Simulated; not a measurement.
# How well the gap of Si3N4 (Fd-3m) can be computed

The study climbs from cheap functionals to G0W0 on Si3N4 (Fd-3m) and then asks what each convergence step is worth.

Program: an electronic-structure code. Level of theory: density functionals, hybrids, G0W0, plane waves, PAW. Results are calculated unless marked as measured.

**Experimental background.**

- Gap 4.3 ± 0.25 eV: gap from soft X-ray absorption and emission edges; soft X-ray absorption and emission spectroscopy; powder (earlier literature measurement) (quoted in “Photoluminescence and electronic transitions in cubic silicon nitride”, 2016, pmc:4698759).

Most raw output is cut from this account.

In doubt: masses and optical values from hybrid runs of this build are listed as unsure (step 14), which bears on the screening that GW takes from such a start.

**1. Starting point**

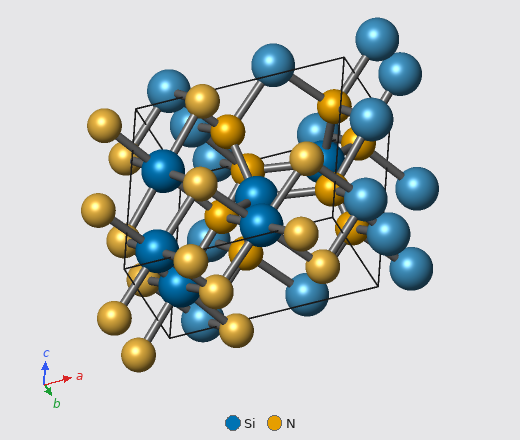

Start, viewed from a free direction; silicon blue, nitrogen orange. Some periodic images of atoms are drawn too.

As a file:

```cif
data_structure
_symmetry_space_group_name_H-M 'P 1'
_symmetry_Int_Tables_number 1
_cell_length_a 5.5065
_cell_length_b 5.5065
_cell_length_c 5.5065
_cell_angle_alpha 60.000
_cell_angle_beta 60.000
_cell_angle_gamma 60.000
_cell_volume 118.07
loop_
_atom_site_label
_atom_site_type_symbol
_atom_site_fract_x
_atom_site_fract_y
_atom_site_fract_z
_atom_site_occupancy
Si1 Si 0.12500 0.12500 0.62500 1
Si2 Si 0.12500 0.62500 0.12500 1
Si3 Si 0.62500 0.12500 0.12500 1
Si4 Si 0.12500 0.12500 0.12500 1
Si5 Si 0.75000 0.75000 0.75000 1
Si6 Si 0.50000 0.50000 0.50000 1
N7 N 0.36756 0.36756 0.36756 1
N8 N 0.35269 0.88244 0.88244 1
N9 N 0.88244 0.88244 0.35269 1
N10 N 0.88244 0.35269 0.88244 1
N11 N 0.36756 0.36756 0.89731 1
N12 N 0.36756 0.89731 0.36756 1
N13 N 0.88244 0.88244 0.88244 1
N14 N 0.89731 0.36756 0.36756 1
```

The cell and positions are those that the Materials Project relaxed with its own functionals (PBE, PBE+U or r2SCAN), kept fixed. This is not the form that Si3N4 usually takes at ambient conditions. The default PAW set here is soft_2. Its files were made with PBE.

**2. PBE bands**

The cheap functional maps the bands first; the places of the edges decide which points the dearer methods must see.

This step: DFT, PBE, plane waves, PAW.

input.yaml reads:

```yaml
crystal:
  lattice:
    - [0.0, 3.893718, 3.893718]
    - [3.893718, 0.0, 3.893718]
    - [3.893718, 3.893718, 0.0]
  atoms:
    - { symbol: Si, position: [0.125, 0.125, 0.625] }
    - { symbol: Si, position: [0.125, 0.625, 0.125] }
    - { symbol: Si, position: [0.625, 0.125, 0.125] }
    - { symbol: Si, position: [0.125, 0.125, 0.125] }
    - { symbol: Si, position: [0.75, 0.75, 0.75] }
    - { symbol: Si, position: [0.5, 0.5, 0.5] }
    - { symbol: "N", position: [0.367563, 0.367563, 0.367563] }
    - { symbol: "N", position: [0.352689, 0.882437, 0.882437] }
    - { symbol: "N", position: [0.882437, 0.882437, 0.352689] }
    - { symbol: "N", position: [0.882437, 0.352689, 0.882437] }
    - { symbol: "N", position: [0.367563, 0.367563, 0.897311] }
    - { symbol: "N", position: [0.367563, 0.897311, 0.367563] }
    - { symbol: "N", position: [0.882437, 0.882437, 0.882437] }
    - { symbol: "N", position: [0.897311, 0.367563, 0.367563] }
kpoints:
  mp_grid: { grid: [6, 6, 6] }
  band_path:
    path:
      - [[0.0, 0.0, 0.0], [0.5, 0.0, 0.5], [0.625, 0.25, 0.625]]
      - [[0.375, 0.375, 0.75], [0.0, 0.0, 0.0], [0.5, 0.5, 0.5], [0.5, 0.25, 0.75], [0.5, 0.0, 0.5]]
    npoints: 10
hamiltonian:
  xc: pbe
scf:
  occupations: { method: fermi_dirac, width: 0.02 }
  n_extra_bands: 8
output:
  eigenvalues: true
  forces: true
  stress: true
```

The run is started by

```bash
$ dft run input.yaml --threads 24 --pin off --max-ram 82944MiB --backend cuda --events-out ev --progress --plain --runs-dir out --devices 1 --max-vram 78GiB
```

Run time: 1.1 s. Hardware: 1 × NVIDIA GB200 (shared by 2 runs) with 24 threads of Arm Neoverse V2, shared host; peak memory 1.1 GiB.

Numbers from this step:

```yaml
pressure: 0.1998 GPa
filled_bands: 32
gap: 3.344 eV
valence_top_at: k = (0.000, 0.167, -0.167)
conduction_bottom_at: Γ
least_direct_gap: 3.385 eV
```

The gap is indirect, with the least direct gap 0.04 eV higher.

The electronic bands at the labelled points (eV, zero at the top of the highest nominally filled band):

```csv
point,band 29,band 30,band 31,band 32,band 33,band 34,band 35,band 36
Γ,-0.16,-0.04,-0.04,-0.04,3.34,3.34,3.34,4.88
X,-1.10,-1.10,-0.43,-0.43,6.63,6.63,6.95,6.95
U,-1.45,-1.20,-0.96,-0.22,6.19,6.65,6.92,7.13
jump to K,-1.45,-1.20,-0.96,-0.22,6.19,6.65,6.92,7.13
Γ,-0.16,-0.04,-0.04,-0.04,3.34,3.34,3.34,4.88
L,-0.47,-0.47,-0.34,-0.34,4.92,5.77,5.77,6.24
W,-1.05,-1.05,-0.73,-0.73,6.64,6.64,7.15,7.15
X,-1.10,-1.10,-0.43,-0.43,6.63,6.63,6.95,6.95
```

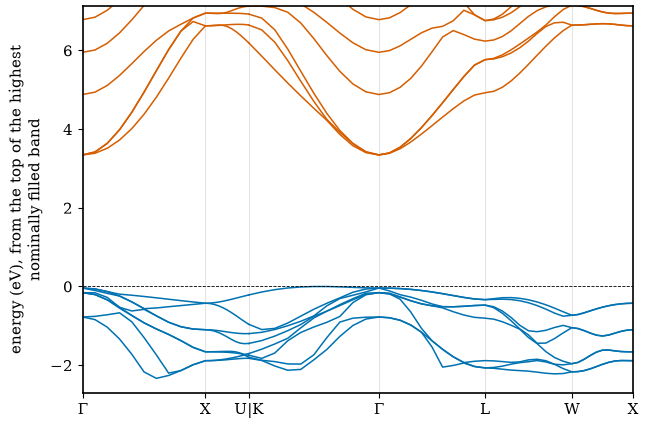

Electronic bands along the path; lines of filled and empty bands in two colours.

**3. LDA**

A second semilocal functional shows how much of the gap hangs on that choice alone.

This step: DFT, LDA, plane waves, PAW.

Changes to input.yaml since step 2:

```diff
@@ -24,9 +24,14 @@
     path:
-      - [[0.0, 0.0, 0.0], [0.5, 0.0, 0.5], [0.625, 0.25, 0.625]]
-      - [[0.375, 0.375, 0.75], [0.0, 0.0, 0.0], [0.5, 0.5, 0.5], [0.5, 0.25, 0.75], [0.5, 0.0, 0.5]]
-    npoints: 10
+      - [0.0, 0.0, 0.0]
+      - [0.5, 0.0, 0.5]
+      - [0.625, 0.25, 0.625]
+      - [0.375, 0.375, 0.75]
+      - [0.5, 0.5, 0.5]
+      - [0.5, 0.25, 0.75]
+      - [0.0, 0.1666666667, -0.1666666667]
+    npoints: 1
 hamiltonian:
-  xc: pbe
+  xc: lda
 scf:
-  occupations: { method: fermi_dirac, width: 0.02 }
+  occupations: { method: fixed }
   n_extra_bands: 8
```

Wall time 1.2 s (1 × NVIDIA GB200 (shared by 2 runs) with 24 threads); peak memory 1 GiB; 2.8 s of CPU time.

This step gave:

```
pressure             : -11.24 GPa
gap                  : 3.210 eV
valence top at       : k = (0.000, 0.167, -0.167)
conduction bottom at : Γ
least direct gap     : 3.254 eV
```

The gap stands −0.13 eV against PBE.

**4. PBEsol**

This step: DFT, PBEsol, plane waves, PAW.

Changes to input.yaml since step 3:

```diff
@@ -33,3 +33,3 @@
 hamiltonian:
-  xc: lda
+  xc: pbesol
 scf:
```

Wall time 1 s (1 × NVIDIA GB200 (shared by 2 runs) with 24 threads); peak memory 1 GiB.

This step gave:

| Quantity | Value |
| --- | --- |
| pressure | -5.094 GPa |
| gap | 3.220 eV |
| valence top at | k = (0.000, 0.167, -0.167) |
| conduction bottom at | Γ |
| least direct gap | 3.261 eV |

The gap stands −0.12 eV against PBE.

**5. r2SCAN**

The meta-GGA depends on the orbitals through the kinetic-energy density, which usually opens the gap somewhat.

This step: DFT, r2SCAN, plane waves, PAW.

Changes to input.yaml since step 4:

```diff
@@ -33,3 +33,3 @@
 hamiltonian:
-  xc: pbesol
+  xc: r2scan
 scf:
```

The job ended after 1.5 s (1 × NVIDIA GB200 (shared by 2 runs) with 24 threads; peak memory 1.1 GiB).

Numbers from this step:

```yaml
pressure: -6.856 GPa
gap: 3.930 eV
valence_top_at: k = (0.000, 0.167, -0.167)
conduction_bottom_at: Γ
least_direct_gap: 3.961 eV
```

The gap stands +0.59 eV against PBE.

**6. HSE06**

The screened hybrid is the usual rung above semilocal functionals: a quarter of exact exchange, cut off beyond a few ångström.

This step: DFT, HSE06, plane waves, PAW.

Changes to input.yaml since step 5:

```diff
@@ -21,3 +21,3 @@
 kpoints:
-  mp_grid: { grid: [6, 6, 6] }
+  mp_grid: { grid: [4, 4, 4] }
   band_path:
@@ -33,3 +33,3 @@
 hamiltonian:
-  xc: r2scan
+  xc: hse06
 scf:
@@ -39,3 +39 @@
   eigenvalues: true
-  forces: true
-  stress: true
```

Elapsed: 5.5 s, on 1 × NVIDIA GB200 (shared by 2 runs) with 24 threads; peak memory 1.4 GiB.

Numbers from this step:

```yaml
gap: 4.651 eV
valence_top_at: k = (0.000, 0.167, -0.167)
conduction_bottom_at: Γ
least_direct_gap: 4.696 eV
```

The gap stands +1.31 eV against PBE.

**7. PBE0**

PBE0 keeps its quarter of exact exchange at all distances, which suits crystals with ε∞ near 4 best.

This step: DFT, PBE0, plane waves, PAW.

Changes to input.yaml since step 6:

```diff
@@ -33,3 +33,3 @@
 hamiltonian:
-  xc: hse06
+  xc: pbe0
 scf:
```

Wall time 5.4 s (1 × NVIDIA GB200 (shared by 2 runs) with 24 threads); peak memory 1.4 GiB; 56 s of CPU time.

Numbers from this step:

```yaml
gap: 5.397 eV
valence_top_at: k = (0.000, 0.167, -0.167)
conduction_bottom_at: Γ
least_direct_gap: 5.443 eV
```

The gap stands +2.05 eV against PBE.

**8. DDH-PBE0**

Here the share of exact exchange is set once to one over ε∞ of the semilocal ground state, the screening that GW applies at long range.

This step: DFT, dielectric-dependent PBE0 (fraction 1/eps_inf of PBE), plane waves, PAW.

Changes to input.yaml since step 7:

```diff
@@ -20,2 +20,3 @@
     - { symbol: "N", position: [0.897311, 0.367563, 0.367563] }
+  host: atoms
 kpoints:
@@ -33,3 +34,6 @@
 hamiltonian:
-  xc: pbe0
+  xc:
+    exchange: pbe
+    correlation: pbe
+    exx: { coeff: inverse_dielectric }
 scf:
```

Run time: 7.3 s. Hardware: 1 × NVIDIA GB200 (shared by 2 runs) with 24 threads; peak memory 1.7 GiB; 74 s of CPU time.

This step gave:

```
gap                     : 4.883 eV
valence top at          : k = (0.000, 0.167, -0.167)
conduction bottom at    : Γ
least direct gap        : 4.928 eV
exact-exchange fraction : 0.1885
```

The gap stands +1.54 eV against PBE; the share of exchange is 0.189, one over an ε∞ of 5.3.

**9. Dielectric tensor**

The response to a uniform field gives ε∞, a yardstick for the screening that GW builds on its mesh.

This step: dielectric response by perturbation theory, PBE, plane waves, PAW.

Changes to input.yaml since step 8:

```diff
@@ -20,24 +20,8 @@
     - { symbol: "N", position: [0.897311, 0.367563, 0.367563] }
-  host: atoms
 kpoints:
-  mp_grid: { grid: [4, 4, 4] }
-  band_path:
-    path:
-      - [0.0, 0.0, 0.0]
-      - [0.5, 0.0, 0.5]
-      - [0.625, 0.25, 0.625]
-      - [0.375, 0.375, 0.75]
-      - [0.5, 0.5, 0.5]
-      - [0.5, 0.25, 0.75]
-      - [0.0, 0.1666666667, -0.1666666667]
-    npoints: 1
+  mp_grid: { grid: [6, 6, 6] }
 hamiltonian:
-  xc:
-    exchange: pbe
-    correlation: pbe
-    exx: { coeff: inverse_dielectric }
+  xc: pbe
 scf:
   occupations: { method: fixed }
-  n_extra_bands: 8
-output:
-  eigenvalues: true
+dielectric: {}
```

It took 2.9 s on 1 × NVIDIA GB200 (shared by 2 runs) with 24 threads; peak memory 1.5 GiB; 20 s of CPU time.

One over ε∞ averages 0.19, somewhat under the quarter of exact exchange in PBE0.

High-frequency dielectric tensor:

```
5.30 0.00 0.00
0.00 5.30 0.00
0.00 0.00 5.30
```

**10. G0W0, 4×4×4 mesh, 89 empty bands, screening to 48 eV**

G0W0 replaces the xc potential by the self-energy, built once from these orbitals. Only a window of levels is corrected, while the sums run over the empty bands that the input names.

This step: G0W0 on PBE, plane waves, PAW.

Changes to input.yaml since step 9:

```diff
@@ -21,3 +21,3 @@
 kpoints:
-  mp_grid: { grid: [6, 6, 6] }
+  mp_grid: { grid: [4, 4, 4] }
 hamiltonian:
@@ -26,2 +26,7 @@
   occupations: { method: fixed }
-dielectric: {}
+gw:
+  n_empty_bands: 89
+  ecut_chi: 48
+  qp_bands: [v4, c4]
+  qp_kpoints: band_edges
+  screening: { model: contour_deformation }
```

Elapsed: 1.8 s, on 1 × NVIDIA GB200 (shared by 2 runs) with 24 threads; peak memory 1.2 GiB.

Numbers from this step:

* bands summed: 121
* RPA ε∞ on this mesh (eigenvalues): 5.202, 5.202, 5.202
* plane waves in the screening matrix: 89
* G0W0 gap on the mesh: 4.341 eV
* k of the valence top: 0, 0.25, -0.25
* k of the conduction bottom: 0, 0, 0
* starting gap on the mesh: 3.372 eV
* least direct G0W0 gap on the computed points: 4.362 eV

The gap on the mesh goes from 3.37 eV to 4.34 eV, a correction of +0.97 eV. Between the two edge states, bare exchange in place of the xc potential would open the gap by 8.60 eV, and correlation takes back 7.63 eV. The start differs from the 3.34 eV found before because this mesh misses an edge.

**11. G0W0, 4×4×4 mesh, 252 empty bands, screening to 96 eV**

Bands and screening cutoff are moved together, since each hides the error of the other.

Changes to input.yaml since step 10:

```diff
@@ -27,4 +27,4 @@
 gw:
-  n_empty_bands: 89
-  ecut_chi: 48
+  n_empty_bands: 252
+  ecut_chi: 96
   qp_bands: [v4, c4]
```

The job ended after 2.5 s (1 × NVIDIA GB200 (shared by 2 runs) with 24 threads; peak memory 1.3 GiB).

Numbers from this step:

```
bands summed                                 : 284
RPA ε∞ on this mesh (eigenvalues)            : 5.138, 5.138, 5.138
plane waves in the screening matrix          : 259
G0W0 gap on the mesh                         : 4.520 eV
k of the valence top                         : 0, 0.25, -0.25
k of the conduction bottom                   : 0, 0, 0
starting gap on the mesh                     : 3.372 eV
least direct G0W0 gap on the computed points : 4.540 eV
```

Against the run with 4×4×4 mesh, 89 empty bands, screening to 48 eV, the gap moves by +0.18 eV.

**12. G0W0, 4×4×4 mesh, 542 empty bands, screening to 160 eV**

Changes to input.yaml since step 11:

```diff
@@ -27,4 +27,4 @@
 gw:
-  n_empty_bands: 252
-  ecut_chi: 96
+  n_empty_bands: 542
+  ecut_chi: 160.0
   qp_bands: [v4, c4]
```

Wall time 6.4 s (1 × NVIDIA GB200 (shared by 2 runs) with 24 threads); peak memory 2 GiB; 17 s of CPU time.

Numbers from this step:

```
bands summed                                 : 574
RPA ε∞ on this mesh (eigenvalues)            : 5.067, 5.067, 5.067
plane waves in the screening matrix          : 537
q-points in the mesh                         : 64
G0W0 gap on the mesh                         : 4.716 eV
k of the valence top                         : 0, 0.25, -0.25
k of the conduction bottom                   : 0, 0, 0
starting gap on the mesh                     : 3.372 eV
Z at the valence top                         : 0.7993
Z at the conduction bottom                   : 0.8357
least direct G0W0 gap on the computed points : 4.738 eV
```

Against the run with 4×4×4 mesh, 252 empty bands, screening to 96 eV, the gap moves by +0.20 eV.

Limits: finite bands, cutoff and mesh. v1 is the top filled band, c1 the lowest empty one. The levels before and after the correction (eV, zero at the valence-band top of each column):

```
           conduction bottom  valence top
Kohn-Sham               3.37         0.00
     G0W0               4.72         0.00
```

```csv
,level,occupation,energy (eV)
Kohn-Sham,Γ v3-v1,2,-0.012
Kohn-Sham,Γ c1-c3,0,3.372
Kohn-Sham,(0 0.25 -0.25) v3,2,-0.933
Kohn-Sham,(0 0.25 -0.25) v2,2,-0.844
Kohn-Sham,(0 0.25 -0.25) v1,2,0.000
Kohn-Sham,(0 0.25 -0.25) c1,0,5.088
Kohn-Sham,(0 0.25 -0.25) c2,0,5.595
Kohn-Sham,(0 0.25 -0.25) c3,0,5.877
G0W0,Γ v3-v1,2,-0.022
G0W0,Γ c1-c3,0,4.716
G0W0,(0 0.25 -0.25) v3,2,-1.044
G0W0,(0 0.25 -0.25) v2,2,-0.940
G0W0,(0 0.25 -0.25) v1,2,0.000
G0W0,(0 0.25 -0.25) c1,0,6.518
G0W0,(0 0.25 -0.25) c2,0,7.091
G0W0,(0 0.25 -0.25) c3,0,7.343
```

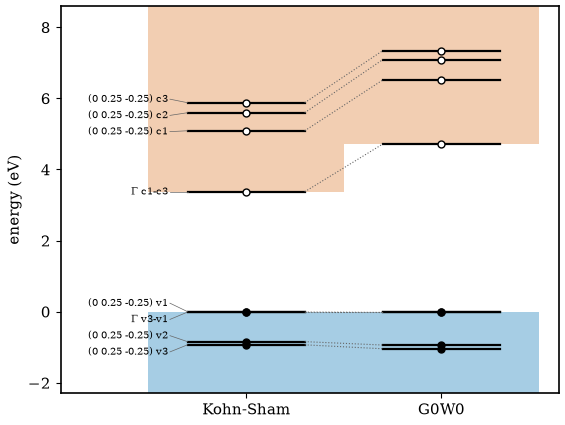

Levels before and after the correction. Shaded: valence and conduction bands. Filled marks are occupied levels, open marks empty ones.

The parts of the quasiparticle energy at the two band edges (eV; QP = start + Σx + Σc − Vxc):

```
      run               edge  start      Σx     Σc     Vxc     Z     QP
121 bands        valence top  10.95  -22.34   3.89  -18.55  0.81  11.05
121 bands  conduction bottom  14.32   -8.56  -3.74  -13.37  0.84  15.39
284 bands        valence top  10.95  -22.34   3.36  -18.55  0.80  10.52
284 bands  conduction bottom  14.32   -8.56  -4.09  -13.37  0.84  15.04
574 bands        valence top  10.95  -22.34   3.00  -18.55  0.80  10.16
574 bands  conduction bottom  14.32   -8.56  -4.26  -13.37  0.84  14.87
```

**13. G0W0@PBE, 2×2×2 mesh, 252 empty bands, screening to 96 eV**

A second mesh at equal bands and cutoff isolates the sampling error. Bands and cutoff differ from the step before, so it is read against an earlier run that matches them.

Changes to input.yaml since step 12:

```diff
@@ -21,3 +21,3 @@
 kpoints:
-  mp_grid: { grid: [4, 4, 4] }
+  mp_grid: { grid: [2, 2, 2] }
 hamiltonian:
@@ -27,4 +27,4 @@
 gw:
-  n_empty_bands: 542
-  ecut_chi: 160.0
+  n_empty_bands: 252
+  ecut_chi: 96
   qp_bands: [v4, c4]
```

Elapsed: 1.5 s, on 1 × NVIDIA GB200 (shared by 2 runs) with 24 threads; peak memory 1.2 GiB; 3.3 s of CPU time.

Numbers from this step:

```
bands summed                                 : 284
RPA ε∞ on this mesh (eigenvalues)            : 6.218, 6.218, 6.218
plane waves in the screening matrix          : 259
G0W0 gap on the mesh                         : 4.432 eV
k of the valence top                         : 0, 0, 0
k of the conduction bottom                   : 0, 0, 0
starting gap on the mesh                     : 3.334 eV
least direct G0W0 gap on the computed points : 4.432 eV
```

Against the run with 4×4×4 mesh, 252 empty bands, screening to 96 eV, the gap moves by −0.09 eV, while the start moved by −0.04 eV. A band edge is found at another k point on this mesh.

**14. G0W0@HSE06, 4×4×4 mesh, 252 empty bands, screening to 96 eV**

The same correction from a different start measures what one shot leaves open.

This step: G0W0 on HSE06, plane waves, PAW.

Changes to input.yaml since step 13:

```diff
@@ -21,5 +21,5 @@
 kpoints:
-  mp_grid: { grid: [2, 2, 2] }
+  mp_grid: { grid: [4, 4, 4] }
 hamiltonian:
-  xc: pbe
+  xc: hse06
 scf:
```

Elapsed: 11 s, on 1 × NVIDIA GB200 (shared by 2 runs) with 24 threads; peak memory 1.8 GiB; 48 s of CPU time.

Numbers from this step:

| Quantity | Value |
| --- | --- |
| bands summed | 284 |
| RPA ε∞ on this mesh (eigenvalues) | 4.328, 4.328, 4.328 |
| plane waves in the screening matrix | 259 |
| G0W0 gap on the mesh | 5.056 eV |
| k of the valence top | 0, 0.25, -0.25 |
| k of the conduction bottom | 0, 0, 0 |
| starting gap on the mesh | 4.681 eV |
| least direct G0W0 gap on the computed points | 5.074 eV |

Against the run with 4×4×4 mesh, 252 empty bands, screening to 96 eV on PBE, the gap moves by +0.54 eV, while the start moved by +1.31 eV.

**15. G0W0@PBE, 4×4×4 mesh, 252 empty bands, screening to 96 eV, plasmon pole**

A plasmon pole stands in for the full frequency dependence of the screening; this run shows what that costs in accuracy.

This step: G0W0 on PBE, plane waves, PAW.

Changes to input.yaml since step 14:

```diff
@@ -23,3 +23,3 @@
 hamiltonian:
-  xc: hse06
+  xc: pbe
 scf:
@@ -31,2 +31,2 @@
   qp_kpoints: band_edges
-  screening: { model: contour_deformation }
+  screening: { model: godby_needs }
```

Run time: 3.2 s. Hardware: 1 × NVIDIA GB200 (shared by 2 runs) with 24 threads; peak memory 1.7 GiB; 21 s of CPU time.

Numbers from this step:

```yaml
bands_summed: 284
plasmon_pole_fit_frequency: 27.34 eV
rpa_eps_infinity_on_this_mesh_eigenvalues: 5.138, 5.138, 5.138
plane_waves_in_the_screening_matrix: 259
g0w0_gap_on_the_mesh: 4.490 eV
k_of_the_valence_top: 0, 0.25, -0.25
k_of_the_conduction_bottom: 0, 0, 0
starting_gap_on_the_mesh: 3.372 eV
least_direct_g0w0_gap_on_the_computed_points: 4.511 eV
```

Against the run with 4×4×4 mesh, 252 empty bands, screening to 96 eV, the gap moves by −0.03 eV.

(Part 1 of 2 ends here.)

[Paths, hosts, dates, memory and timing lines, banners, echoed tables and standing remarks are left out of the program output.]

[Logs are printed without paths, hosts, clocks, repeated set-up lines and the standing remarks that a program may print on its own settings, such as how far it seeks lower states.]

[Runs of the session that timed out or met a known fault of the program may be left out.]

[Cells called generated may have been cut or substituted from an entry of the Crystallography Open Database or the Materials Project.]

[Hosts, paths, dates, database ids (printed as entryN), source tags and the programs' standing remarks are cut or masked in the printed files.]
